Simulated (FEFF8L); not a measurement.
# Fine structure above the Sb K edge of CaSb₂

CaSb₂, monoclinic, space group P2₁/m (No. 11); a = 4.697 Å, b = 4.271 Å, c = 9.001 Å and β = 103.0°. The EXAFS of one Sb site was computed with FEFF from the structure: scattering paths within 6.1 Å, amplitude factor 1. Left: the oscillations, weighted by k². Right: the size of their Fourier transform over k from 3 to 14.5 1/Å. Ticks at the foot mark the neighbours' distances.

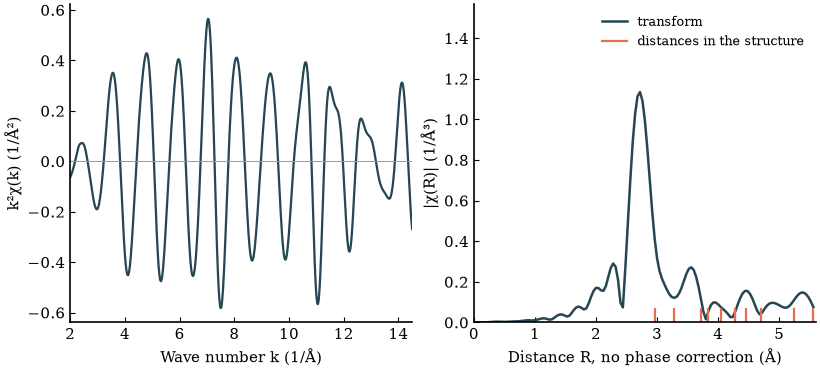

The nearest neighbours are two Sb at 2.96 Å, four Ca at 3.28 Å, two Ca at 3.72 Å and two Sb at 3.84 Å. The transform's peaks needn't stand at these distances: no phase correction is made, shells interfere, scattering over several neighbours adds peaks of its own, and a heavy neighbour alone can give two peaks. The crystal has two inequivalent Sb sites, over which a measurement averages. The highest peak lies at 2.71 Å. The curves are for 77 K; the thermal damping follows a Debye model with 170 K, an assumed value. As all pairs share one Debye temperature, stiff bonds come out too soft and soft ones too stiff. The cell comes from a calculation, not from diffraction.

Wall times in the study that this comes from, which may hold more runs than are used here (FEFF8L, CaSb2, core hole full), all on 1 thread of Intel Xeon 6975P-C (Granite Rapids), shared host:

| run | wall time |
| --- | --- |
| EXAFS paths | 5.2 s |
| EXAFS from stored paths | 0.03 s |

Each time is that of one step. Some steps read the files of earlier runs, which need not all be listed here.
